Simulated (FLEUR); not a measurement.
**A series of single points on LuP**

System: LuP (2 atoms in the cell).
Method: Kohn-Sham DFT of a periodic cell, PBE, all-electron, no spin polarisation (FLEUR MaX-R8.1 (later development tree)).

The 7 runs differ only in the geometry, by an even scaling of the cell at fixed fractional positions. The structure derives from a Materials Project entry.

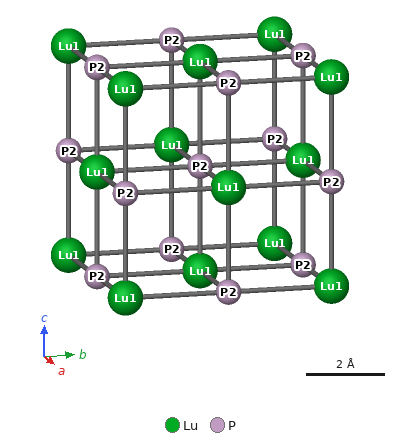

Figure 1. The structure of run 4 (ball-and-stick view of the cell 4 times as large as that of the calculation, set on its symmetry axes, seen slightly off an axis; atoms are numbered from 1 in the order of the input).

**Input of run 4**
```
<?xml version="1.0" encoding="UTF-8" standalone="no"?>
<fleurInput fleurInputVersion="0.39">
   <comment>
      LuP                                                                                                 
   </comment>
   <calculationSetup>
      <cutoffs Kmax="5.03" Gmax="15.6" GmaxXC="15.6" numbands="0"/>
      <scfLoop itmax="60" minDistance="0.00001" maxIterBroyd="15" imix="Anderson" alpha="0.05" precondParam="0.0" spinf="2.0" sdNocoIR="T"/>
      <coreElectrons ctail="T" frcor="F" kcrel="0" coretail_lmax="0"/>
      <xcFunctional name="pbe" relativisticCorrections="F"/>
      <magnetism jspins="1"/>
      <soc l_soc="F" theta="0.0" phi="0.0" spav="F"/>
      <expertModes spex="0" secvar="F"/>
      <geometryOptimization l_f="T" forcealpha="1.0" forcemix="BFGS" epsdisp="0.0005" epsforce="0.0002"/>
      <ldaU l_linMix="F" mixParam="0.05" spinf="1.0"/>
   </calculationSetup>
   <cell>
      <bzIntegration valenceElectrons="36.0" mode="hist" fermiSmearingEnergy="0.00183747">
         <kPointListSelection listName="default-1"/>
         <!-- k-points included here -->
         <xi:include xmlns:xi="http://www.w3.org/2001/XInclude" href="kpts.xml"> </xi:include>
      </bzIntegration>
      <!-- symmetry operations included here -->
      <xi:include xmlns:xi="http://www.w3.org/2001/XInclude" href="sym.xml"> </xi:include>
      <bulkLattice scale="1.0">
         <bravaisMatrix>
            <row-1>    0.0000000000000000     5.2191542388029903     5.2191542388029903</row-1>
            <row-2>    5.2191542388029903     0.0000000000000000     5.2191542388029903</row-2>
            <row-3>    5.2191542388029903     5.2191542388029903     0.0000000000000000</row-3>
         </bravaisMatrix>
      </bulkLattice>
   </cell>
   <atomSpecies>
      <species name="Lutetium (Lu)" element="Lu" atomicNumber="71">
         <mtSphere radius="2.66" gridPoints="879" logIncrement="0.015"/>
         <atomicCutoffs lmax="11" lnonsphr="8"/>
         <electronConfig flipSpins="F">
            <coreConfig>(1s1/2) (2s1/2) (2p1/2) (2p3/2) (3s1/2) (3p1/2) (3p3/2) (4s1/2) (3d3/2) (3d5/2) (4p1/2) (4p3/2) (4d3/2) (4d5/2)</coreConfig>
            <valenceConfig>(5s1/2) (5p1/2) (5p3/2) (6s1/2) (4f5/2) (4f7/2) (5d3/2) (5d5/2)</valenceConfig>
            <stateOccupation state="(5d3/2)" spinUp="0.200000" spinDown="0.200000"/>
            <stateOccupation state="(5d5/2)" spinUp="0.300000" spinDown="0.300000"/>
         </electronConfig>
         <energyParameters s="6" p="6" d="5" f="4"/>
         <lo type="SCLO" l="0" n="5" eDeriv="0"/>
         <lo type="SCLO" l="1" n="5" eDeriv="0"/>
         <lo type="SCLO" l="2" n="5" eDeriv="2"/>
         <lo type="SCLO" l="3" n="4" eDeriv="2"/>
      </species>
      <species name="Phosphorous (P)" element="P" atomicNumber="15">
         <mtSphere radius="1.95" gridPoints="665" logIncrement="0.017"/>
         <atomicCutoffs lmax="8" lnonsphr="6"/>
         <electronConfig flipSpins="F">
            <coreConfig>(1s1/2) (2s1/2)</coreConfig>
            <valenceConfig>(2p1/2) (2p3/2) (3s1/2) (3p1/2) (3p3/2)</valenceConfig>
            <stateOccupation state="(3p1/2)" spinUp="0.500000" spinDown="0.500000"/>
            <stateOccupation state="(3p3/2)" spinUp="1.000000" spinDown="1.000000"/>
         </electronConfig>
         <energyParameters s="3" p="3" d="3" f="4"/>
         <lo type="SCLO" l="1" n="2" eDeriv="0"/>
         <lo type="SCLO" l="0" n="3" eDeriv="2"/>
         <lo type="SCLO" l="2" n="3" eDeriv="2"/>
         <lo type="SCLO" l="3" n="4" eDeriv="2"/>
      </species>
   </atomSpecies>
   <atomGroups>
      <atomGroup species="Lutetium (Lu)">
         <relPos label="                   1">.0000000000 .0000000000 .0000000000</relPos>
         <force calculate="T" relaxXYZ="TTT"/>
      </atomGroup>
      <atomGroup species="Phosphorous (P)">
         <relPos label="                   2">1.000/2.000 1.000/2.000 1.000/2.000</relPos>
         <force calculate="T" relaxXYZ="TTT"/>
      </atomGroup>
   </atomGroups>
   <output dos="F" band="F" slice="F">
      <checks vchk="F" cdinf="F"/>
      <bandDOS minEnergy="-.5*Htr" maxEnergy="0.5*Htr" sigma="0.015" storeEVData="T"/>
      <vacuumDOS vacdos="F" integ="F" star="F" nstars="0" locx1="0.0" locy1="0.0" locx2="0.0" locy2="0.0" nstm="0" tworkf="0.0"/>
      <unfoldingBand unfoldBand="F" supercellX="1" supercellY="1" supercellZ="1"/>
      <plotting iplot="0" polar="F">
         <plot TwoD="T" vec1="  1.0  0.0  0.0" vec2="  0.0  1.0  0.0" vec3="  0.0  0.0  1.0" zero="  0.0  0.0  0.0" file="plot"/>
      </plotting>
      <chargeDensitySlicing numkpt="0" minEigenval="0.0" maxEigenval="0.0" nnne="0" pallst="F"/>
      <specialOutput eonly="F"/>
      <moessbauerParams electricFieldGradient="T" isomerShift="T" coreHyperfine="T" valenceHyperfine="T"/>
      <magneticCircularDichroism mcd="F" energyLo="-10.0" energyUp="0.0"/>
   </output>
  <!-- We include the file relax.xml here to enable relaxations (see documentation) -->
  <xi:include xmlns:xi="http://www.w3.org/2001/XInclude" href="relax.xml"> <xi:fallback/> </xi:include>
</fleurInput>
```

Command:
```bash
inpgen -f crystal.txt -profile fastHighL; fleur_MPI
```

Run 6 has the same physical settings and fractional positions; its lattice vectors (Å) are:
```
   0.000000    2.798202    2.798202
   2.798202    0.000000    2.798202
   2.798202    2.798202    0.000000
```

**Results, with one run withheld**

| run | volume per atom (Å³) | free energy per atom, from the lowest run given (meV) |
| --- | --- | --- |
| 1 | 19.803 | 24.17 |
| 2 | 20.224 | 10.59 |
| 3 | 20.646 | 2.70 |
| 4 | 21.067 | 0.00 |
| 5 | 21.488 | 2.01 |
| 6 | 21.910 | ? |
| 7 | 22.331 | 18.42 |

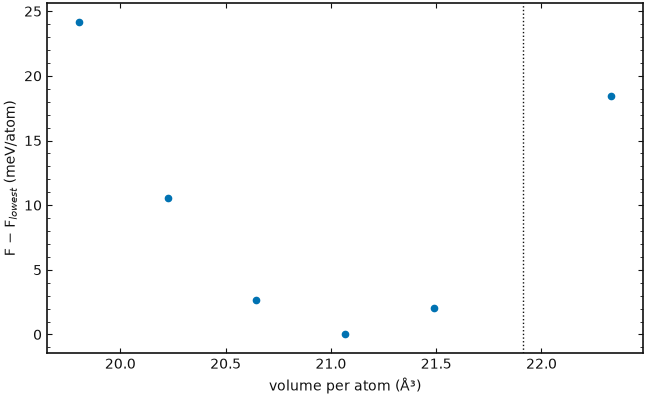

Figure 2. Free energy per atom of the runs given; the dotted line marks run 6.

Fit the runs given and predict run 6.

A cubic polynomial in V^(−2/3) (the Birch–Murnaghan form), fitted to the 6 runs given, misses them by at most 0.01 meV per atom. With x = V^(−2/3) − 0.13180 Å⁻², it reads F = 0.49166 + 1230.1 x + 7.6617e+05 x² − 4.0942e+05 x³ (meV per atom). At run 6 it gives 8.29 meV per atom, and the run itself gives 8.29. The fit has its minimum at 21.091 Å³ per atom, where V d²F/dV² gives 88.9 GPa: the bulk modulus at this level, since symmetry fixes the shape and the positions.

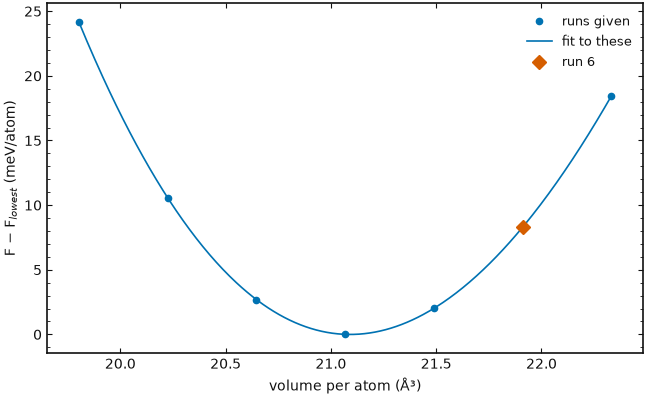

Figure 3. The fit and the withheld run.

**Output (run 6)**
```
Welcome to FLEUR        (www.flapw.de)
      MaX-Release 8.1          (www.max-centre.eu)

 ========== k-point set info ==========
 Selected k-point list: default-1
 k-point list type: mesh
 8 x 8 x 8
 Number of k points: 29

 ------------Calculation Setup---------------------------
 Number of MPI-tasks      :            1
 Number of PE/node        :            1
 Number of OMP-threads    :            1
 Most efficient MPI parallelization for:
           1          29
 Additional eigenvalue parallelization possible
 Number of basis functions:          708
 Approximate size of matrices (H+S) per k-point:         0.007 GB
 --------------------------------------------------------

 Iteration:     1   Distance:       9.69363019 me/bohr^3

 Iteration:     2   Distance:       8.39923953 me/bohr^3

 Iteration:     3   Distance:       4.62485707 me/bohr^3

 Iteration:     4   Distance:       2.70573591 me/bohr^3

 Iteration:     5   Distance:       2.64143445 me/bohr^3

 Iteration:     6   Distance:       0.50043559 me/bohr^3

 Iteration:     7   Distance:       0.40998295 me/bohr^3

 Iteration:     8   Distance:       0.11528977 me/bohr^3

 Iteration:     9   Distance:       0.06481047 me/bohr^3

 Iteration:    10   Distance:       0.02042512 me/bohr^3

 Iteration:    11   Distance:       0.01811208 me/bohr^3

 Iteration:    12   Distance:       0.00073851 me/bohr^3

 Iteration:    13   Distance:       0.00017566 me/bohr^3

 Iteration:    14   Distance:       0.00014481 me/bohr^3

 Iteration:    15   Distance:       0.00002933 me/bohr^3

 Iteration:    16   Distance:       0.00002383 me/bohr^3

 Iteration:    17   Distance:       0.00000984 me/bohr^3

 ********************************************************************
 Run finished successfully
 Stop message:
   all done
 ********************************************************************
```

Wall-clock times with 2 atoms in the input: PBE equation of state (6 runs), 72 to 97 s each; PBE single point, 1.9 min. They ran on one thread of Arm Neoverse V1. This isn't a like-for-like benchmark. The hosts were shared with other jobs, which can slow a run.
